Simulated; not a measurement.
# Si2Ni: which magnetic order is lowest

Does Si2Ni prefer parallel or opposed moments?

Main program and level: unnamed code; PBEsol; plane-wave spin-polarised DFT, collinear, PAW, self-consistent single point; PAW set soft_1.

## (1) Set-up

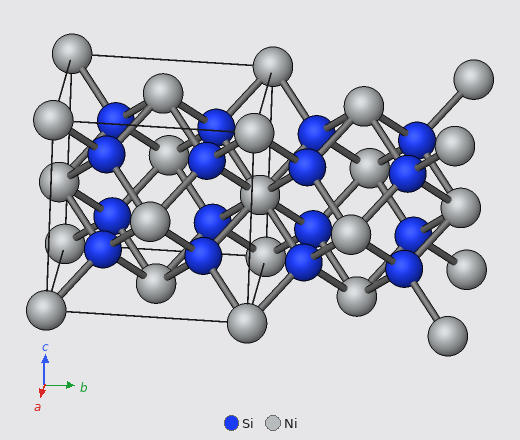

Start, viewed slightly off an axis; silicon blue, nickel light grey. 1×2×1 cells are drawn. This picture shows the conventional cell, with its axes. Some periodic images of atoms are drawn too.

## (2) Order 1, typed as ferro +

The density is converged from the given moments; the state reached depends on that start.

All moments start parallel, the simplest order.

File input.yaml:

```yaml
crystal:
  lattice:
    - [0.0, 2.703, 2.703]
    - [2.703, 0.0, 2.703]
    - [2.703, 2.703, 0.0]
  atoms:
    - { symbol: Si, position: [0.25, 0.25, 0.25] }
    - { symbol: Si, position: [0.75, 0.75, 0.75] }
    - { symbol: Ni, position: [0.0, 0.0, 0.0], spin: 1.0 }
magnetization:
  spin_polarized: true
kpoints:
  mp_grid: { grid: [12, 12, 12] }
hamiltonian:
  xc: pbesol
  pseudopotentials: { kind: paw, paw: { folder: soft_1 }, xc_functional: pbe }
scf:
  occupations: { method: fermi_dirac, width: 0.1 }
  lower_state_search: "off"
checkpoint:
  write: ground.run
  compress: false
  write_wavefunctions: false
  write_every: 100000
```

Launch:

```sh
$ dft run input.yaml --threads 4 --pin off --max-ram 8192MiB --backend cpu --events-out ev --progress --plain --runs-dir out
```

Numbers of over 12 decimals in the logs are rounded to 6 here.

The program printed:

```text
Engine: dft, x86_64-unknown-linux-gnu
Pseudopotentials: kind: paw
Pseudopotential: Si, paw, valence charge 4, recommended cutoff 420 eV (normal), soft_1/Si.paw
Pseudopotential: Ni, paw, valence charge 18, recommended cutoff 420 eV (normal), soft_1/Ni.paw
Functional definition: PBEsol
  exchange = pbesol_x
  correlation = pbesol_c
Crystal: 3 atoms, lattice volume = 39.497 Å³
Basis set: ecut = 420 eV, 749 PW (Γ)
Bands: 18, of which v1, the nominal top of the filled ones, is band 13 counted from 1 (12 counted from 0)
Symmetry: 48 space group operations
Space group: Fm-3m (ITA 225), of the structure as read, at distance tolerance 3.4e-5 Å
Magnetic group: BNS 225.116 (UNI 1618), of the structure as read, at distance tolerance 3.4e-5 Å
k-points: 72 of 1728
Non-local potential: Si, projectors of the file, l = 0: 2, l = 1: 2, l = 2: 1
Non-local potential: Ni, projectors of the file, l = 0: 3, l = 1: 2, l = 2: 3, l = 3: 1
PAW form: soft (Blöchl's): semilocal exchange-correlation on the pseudo side does not see the compensation charge
PAW frozen core: Si, regenerated for the run's functional, and the local potential with it (the file was generated under x = pbe(κ = 0.804, μ = 0.219515), c = pbe(β = 0.066725))
PAW frozen core: Ni, regenerated for the run's functional, and the local potential with it (the file was generated under x = pbe(κ = 0.804, μ = 0.219515), c = pbe(β = 0.066725))
PAW one-centre angular grid: Si, 110 points (default); XC on 64 Gauss nodes
PAW one-centre angular grid: Ni, 590 points (default); XC on 64 Gauss nodes
Initial density: superposition of atomic densities (chi_scale 0.1, normalization cell)
Starting moments: Σ|m| = 1 μB on 1 of 3 sites
Initial wavefunctions: pseudopotential atomic-orbital guess
Functional: x = pbesol(κ = 0.804, μ = 0.123457), c = pbesol(β = 0.046)
SCF iter   1: F=—  HF=-7050.040761 eV  |F-HF|=—  |Δ(HF+E_count)|=         —  Δρ=9.61e-2 (↑3.22e-2 ↓9.61e-2)  dr2=3.80e0  dr2_m=1.21e0  M=0.135 μB ∫|m|=0.236 μB  β_m=0.30  ethr=3.10e-3  ⟨swp⟩=5.5  Hψ=13019  notcnv=0
preconditioner: auto → Kerker (q_TF=auto, 2.545 Å⁻¹)  [metal: Δε(μ)=0.012 eV  Ē_g=9.547 eV  σ=0.100 eV  W_gap=0.03  n_scr=14 (ndim 8)  ℏωp=25.1 eV  f_vac=0.000  D(μ)=0.79/eV (n_scr^D=0)]
spin=Collinear: Kerker preconditioning applied to the charge; magnetization (m = ρ↑ − ρ↓) channel mixes plain (no charge-response kernel on spin).
SCF iter   2: F=—  HF=-7049.674503 eV  |F-HF|=—  |Δ(HF+E_count)|=   3.66e-1  Δρ=6.26e-2 (↑6.26e-2 ↓3.25e-2)  dr2=9.93e-1  dr2_m=5.86e-1  M=0.129 μB ∫|m|=0.250 μB  β_m=0.30  ethr=3.10e-3  ⟨swp⟩=2.3  Hψ=5460  notcnv=0
SCF iter   3: F=—  HF=-7049.542441 eV  |F-HF|=—  |Δ(HF+E_count)|=   1.32e-1  Δρ=4.14e-2 (↑3.13e-2 ↓4.14e-2)  dr2=8.00e-1  dr2_m=3.82e-1  M=0.099 μB ∫|m|=0.191 μB  β_m=0.30  ethr=3.10e-3  ⟨swp⟩=2.3  Hψ=4373  notcnv=0
SCF iter   4: F=—  HF=-7049.310288 eV  |F-HF|=—  |Δ(HF+E_count)|=   2.32e-1  Δρ=3.30e-2 (↑3.30e-2 ↓1.42e-2)  dr2=1.36e-1  dr2_m=1.96e-1  M=0.100 μB ∫|m|=0.182 μB  β_m=0.30  ethr=3.08e-3  ⟨swp⟩=2.4  Hψ=4977  notcnv=0
SCF iter   5: F=—  HF=-7049.317007 eV  |F-HF|=—  |Δ(HF+E_count)|=   6.72e-3  Δρ=2.26e-2 (↑2.26e-2 ↓1.58e-2)  dr2=2.87e-2  dr2_m=1.31e-1  M=0.079 μB ∫|m|=0.147 μB  β_m=0.30  ethr=5.23e-4  ⟨swp⟩=1.9  Hψ=3733  notcnv=0
SCF iter   6: F=—  HF=-7049.320307 eV  |F-HF|=—  |Δ(HF+E_count)|=   3.30e-3  Δρ=1.61e-2 (↑1.47e-2 ↓1.61e-2)  dr2=6.14e-4  dr2_m=8.53e-2  M=0.062 μB ∫|m|=0.121 μB  β_m=0.30  ethr=1.10e-4  ⟨swp⟩=2.2  Hψ=4693  notcnv=0
SCF iter   7: F=—  HF=-7049.326936 eV  |F-HF|=—  |Δ(HF+E_count)|=   6.63e-3  Δρ=1.52e-2 (↑9.71e-3 ↓1.52e-2)  dr2=8.14e-3  dr2_m=5.62e-2  M=0.050 μB ∫|m|=0.099 μB  β_m=0.30  ethr=2.36e-6  ⟨swp⟩=2.0  Hψ=4196  notcnv=0
SCF iter   8: F=—  HF=-7049.332117 eV  |F-HF|=—  |Δ(HF+E_count)|=   5.18e-3  Δρ=1.12e-2 (↑8.83e-3 ↓1.12e-2)  dr2=1.71e-3  dr2_m=3.63e-2  M=0.040 μB ∫|m|=0.082 μB  β_m=0.30  ethr=2.36e-6  ⟨swp⟩=2.0  Hψ=4841  notcnv=0
SCF iter   9: F=—  HF=-7049.334210 eV  |F-HF|=—  |Δ(HF+E_count)|=   2.09e-3  Δρ=9.05e-3 (↑7.15e-3 ↓9.05e-3)  dr2=1.14e-3  dr2_m=2.37e-2  M=0.032 μB ∫|m|=0.067 μB  β_m=0.30  ethr=2.36e-6  ⟨swp⟩=2.5  Hψ=3620  notcnv=0
Mixer restart at iter 9: flushing history
spin-set hold released at iteration 9 (site moments contracting): the magnetisation degrees of freedom join the quasi-Newton model from the next iteration; the mixer history was flushed
SCF iter  10: F=—  HF=-7049.335445 eV  |F-HF|=—  |Δ(HF+E_count)|=   1.23e-3  Δρ=6.58e-3 (↑6.50e-3 ↓6.58e-3)  dr2=3.80e-5  dr2_m=1.55e-2  M=0.026 μB ∫|m|=0.056 μB  β_m=0.60  ethr=2.36e-6  ⟨swp⟩=1.5  Hψ=3042  notcnv=0
SCF iter  11: F=—  HF=-7049.341818 eV  |F-HF|=—  |Δ(HF+E_count)|=   6.37e-3  Δρ=7.27e-3 (↑4.29e-3 ↓7.27e-3)  dr2=3.28e-2  dr2_m=8.13e-4  M=0.006 μB ∫|m|=0.015 μB  β_m=0.65  ethr=1.46e-7  ⟨swp⟩=3.9  Hψ=6958  notcnv=0
SCF iter  12: F=—  HF=-7049.337947 eV  |F-HF|=—  |Δ(HF+E_count)|=   3.87e-3  Δρ=1.02e-3 (↑1.02e-3 ↓7.16e-4)  dr2=7.62e-4  dr2_m=1.25e-5  M=0.001 μB ∫|m|=0.004 μB  β_m=0.82  ethr=1.46e-7  ⟨swp⟩=3.7  Hψ=7063  notcnv=0
SCF iter  13: F=—  HF=-7049.337920 eV  |F-HF|=—  |Δ(HF+E_count)|=   2.64e-5  Δρ=5.58e-4 (↑5.58e-4 ↓4.38e-4)  dr2=2.56e-4  dr2_m=1.68e-6  M=0.000 μB ∫|m|=0.001 μB  β_m=0.86  ethr=1.46e-7  ⟨swp⟩=1.9  Hψ=4134  notcnv=0
SCF iter  14: F=—  HF=-7049.337893 eV  |F-HF|=—  |Δ(HF+E_count)|=   2.70e-5  Δρ=5.89e-5 (↑4.26e-5 ↓5.89e-5)  dr2=2.48e-6  dr2_m=4.16e-8  M=0.000 μB ∫|m|=0.000 μB  β_m=0.93  ethr=1.46e-7  ⟨swp⟩=2.8  Hψ=4475  notcnv=0
SCF iter  15: F=—  HF=-7049.337893 eV  |F-HF|=—  |Δ(HF+E_count)|=   4.50e-8  Δρ=2.09e-5 (↑9.60e-6 ↓2.09e-5)  dr2=2.38e-7  dr2_m=1.46e-8  M=0.000 μB ∫|m|=0.000 μB  β_m=0.94  ethr=9.54e-9  ⟨swp⟩=1.0  Hψ=2592  notcnv=0
iter 16 did not close the SCF: its close was put off for a magnetic moment that had not settled (scf_convergence_deferred on its scf_iter line)
SCF iter  16: F=-7049.337893 eV  HF=-7049.337893 eV  |F-HF|=9.09e-13  |Δ(HF+E_count)|=   1.81e-8  Δρ=9.83e-7 (↑7.95e-7 ↓9.83e-7)  dr2=8.37e-10  dr2_m=1.71e-10  M=0.000 μB ∫|m|=0.000 μB  β_m=0.97  ethr=3.85e-10  ⟨swp⟩=2.4  Hψ=5144  notcnv=0
SCF iter  17: F=-7049.337893 eV  HF=-7049.337893 eV  |F-HF|=4.64e-11  |Δ(HF+E_count)|=  8.29e-10  Δρ=3.45e-7 (↑3.45e-7 ↓2.58e-7)  dr2=1.64e-10  dr2_m=1.94e-12  M=-0.000 μB ∫|m|=0.000 μB  ethr=3.22e-12  ⟨swp⟩=1.6  Hψ=7340  notcnv=0
WARN: the starting moments were not kept: the SCF closed with an absolute magnetisation of 1.4e-6 μB, where they sum to 1 μB in size (1 site). That is at most 0.1 of that sum. Measured as dr2_m measures the in/out step, that magnetisation stands 2.0e-12 eV from none, at or under the dr2_threshold of 1.0e-7 eV: it is no larger than a step whose dr2_m would equal this threshold. The system may hold no moment; this SCF  [...]
SCF 1 converged in 17 iterations: F = -7049.337893 eV  dr2 = 1.64e-10
  greatest PAW one-centre occupation: 1.000 electrons in one spin orbital (limit 2), on the Ni atom at site 2 (counted from 0), in its partial waves of l = 1
SCF converged after 17 iterations
Magnetization: -0.0000 μB (13.0000 up, 13.0000 down)
Absolute magnetization: 0.0000 μB (∫|ρ↑−ρ↓|, with the PAW one-centre terms)
Spin contamination: 0.0000 ħ² per cell (⟨S²⟩ above its minimum at these occupations)
Per-site moments (μB) at R_I (Å): [(-1.6557775589352187e-8, 0.965607), (-1.65577755855999e-8, 0.965607), (-5.223294842165688e-7, 0.965607)]
Free energy (F): -7049.337893 eV
Harris-Foulkes:  -7049.337893 eV  (|F-HF|=4.64e-11)
Internal energy: -7049.307933 eV  (E = F + TS)
E sigma→0 (E₀):  -7049.322913 eV
Entropy (-TS):   -0.029960 eV (-9.987 meV/atom)
Fermi energy:    13.094830 eV
--- Per-component energies (eV) ---
  E_band       = -347.399767
  E_kinetic    = 429.408216
  E_local      = -4206.482908  (includes V_loc(G=0)·N_el)
  E_nonlocal   = -75.441556
  E_hartree    = 2173.265539
  E_xc         = -228.279017
  E_vxc        = -246.747887  (∫ρ·V_xc dr)
  E_paw        = -2614.190753  (= ΣΔE_a)
  E_vpaw       = -594.666767  (= ΣTr[D̂ρ^β])
  E_aug_tail   = 0.000989  (compensation charges beyond the density's cutoff)
  E_ewald      = -2527.848854
  E_core_change = 0.260411  (= ΣΔE_core)
  E_smearing   = -0.029960  (= −TS)
  E_closure    = -0.000000  (closes the sum)
  Σ components = -7049.337893   (vs F -7049.337893, Δ=0.00e0)
```

Elapsed: 4 s, on 4 threads of Intel Xeon Platinum 8375C at 2.90GHz (Ice Lake), shared host; peak memory 0.4 GiB.

The site moment vanishes on all atoms.

The run ends non-magnetic by the rule used here (no moment over 0.15 μB; the largest is 0.000).

## (3) Run 2 (antiferro q=(0,1/2,1/2) +−)

Wavevectors q are in fractions of the reciprocal vectors of the first cell as typed.

Now an order with opposed moments, at the same cutoff and smearing.

This order needs a doubled cell of 6 atoms.

input.yaml, the sections that differ from step 2:

```yaml
crystal:
  lattice:
    - [0.0, 2.703, 2.703]
    - [5.406, 0.0, 5.406]
    - [5.406, 2.703, 2.703]
  atoms:
    - { symbol: Si, position: [0.25, 0.0, 0.25] }
    - { symbol: Si, position: [0.25, 0.5, 0.25] }
    - { symbol: Si, position: [0.75, 0.0, 0.75] }
    - { symbol: Si, position: [0.75, 0.5, 0.75] }
    - { symbol: Ni, position: [0.0, 0.0, 0.0], spin: 1.0 }
    - { symbol: Ni, position: [0.0, 0.5, 0.0], spin: -1.0 }
kpoints:
  mp_grid: { grid: [12, 6, 12] }
# magnetization, hamiltonian, scf, checkpoint: as in step 2
```

The program printed:

```text
[...]
Crystal: 6 atoms, lattice volume = 78.995 Å³
Basis set: ecut = 420 eV, 1523 PW (Γ)
Bands: 33, of which v1, the nominal top of the filled ones, is band 26 counted from 1 (25 counted from 0)
Symmetry: 16 space group operations
[...]
k-points: 100 of 864
[...]
Starting moments: Σ|m| = 2 μB on 2 of 6 sites
Starting magnetic order: antiferromagnet; a translation exchanges its spin sublattices: spin-degenerate at every k-point
[...]
SCF iter   1: F=—  HF=-14100.082508 eV  |F-HF|=—  |Δ(HF+E_count)|=         —  Δρ=7.21e-2 (↑7.21e-2 ↓7.21e-2)  dr2=7.67e0  dr2_m=2.44e0  M=0.000 μB ∫|m|=0.463 μB  β_m=0.30  ethr=3.10e-3  ⟨swp⟩=6.4  Hψ=14870  notcnv=0  defer=2
[...]
SCF iter  17: F=-14098.675788 eV  HF=-14098.675788 eV  |F-HF|=1.09e-10  |Δ(HF+E_count)|=  4.95e-10  Δρ=3.36e-7 (↑3.36e-7 ↓3.36e-7)  dr2=3.48e-10  dr2_m=7.73e-12  M=0.000 μB ∫|m|=0.000 μB  ethr=3.32e-12  ⟨swp⟩=1.5  Hψ=9335  notcnv=0
[...]
SCF 1 converged in 17 iterations: F = -14098.675788 eV  dr2 = 3.48e-10
[...]
SCF converged after 17 iterations
Magnetization: 0.0000 μB (26.0000 up, 26.0000 down)
Absolute magnetization: 0.0000 μB (∫|ρ↑−ρ↓|, with the PAW one-centre terms)
[...]
Per-site moments (μB) at R_I (Å): [(7.436678968834102e-17, 0.965607), (-7.436684696183893e-17, 0.965607), (1.0215379005487908e-16, 0.965607), (-1.0215377313819242e-16, 0.965607), (-6.506995240617141e-7, 0.965607), (6.506995240617147e-7, 0.965607)]
Free energy (F): -14098.675788 eV
[...]
Internal energy: -14098.615868 eV  (E = F + TS)
E sigma→0 (E₀):  -14098.645828 eV
Entropy (-TS):   -0.059921 eV (-9.987 meV/atom)
Fermi energy:    13.094827 eV
[...]
```

Elapsed: 6.6 s, on 4 threads; peak memory 0.64 GiB.

The site moment vanishes on all atoms.

The run ends non-magnetic by the rule used here (no moment over 0.15 μB; the largest is 0.000).

## (4) Outcome

```yaml
lowest_state_found: non-magnetic
starts_that_kept_a_moment: 0 of 2
```

**Reading.** None of the 2 starts keeps a moment, so these runs find no magnetism at this level; orders in larger cells may still exist. The runs' energies spread over under 0.001 meV an atom.

What this leaves open: Only free energies at a smearing of 0.1 eV are compared; with states at the Fermi level the differences shift at zero width. Only 1 distinct collinear end states were compared; further patterns, canted and longer-period orders are not in the ranking. The cell is a database entry; whether it is the phase that this substance takes at low temperature was not checked, so the results belong to this structure alone. The program's own search for lower states was off in the run that this rests on.

[Logs and program files are shortened in this print: banners, set-up blocks, solver, clock and traceback lines can be left out without a mark of their own.]

[Logs are printed without paths, hosts, clocks, repeated set-up lines and the standing remarks that a program may print on its own settings, such as how far it seeks lower states.]

[Hosts, paths, dates, database ids (printed as entryN), source tags and the programs' standing remarks are cut or masked in the printed files.]

[Where a cell is said to come from a database of computed structures, the database is the Materials Project.]
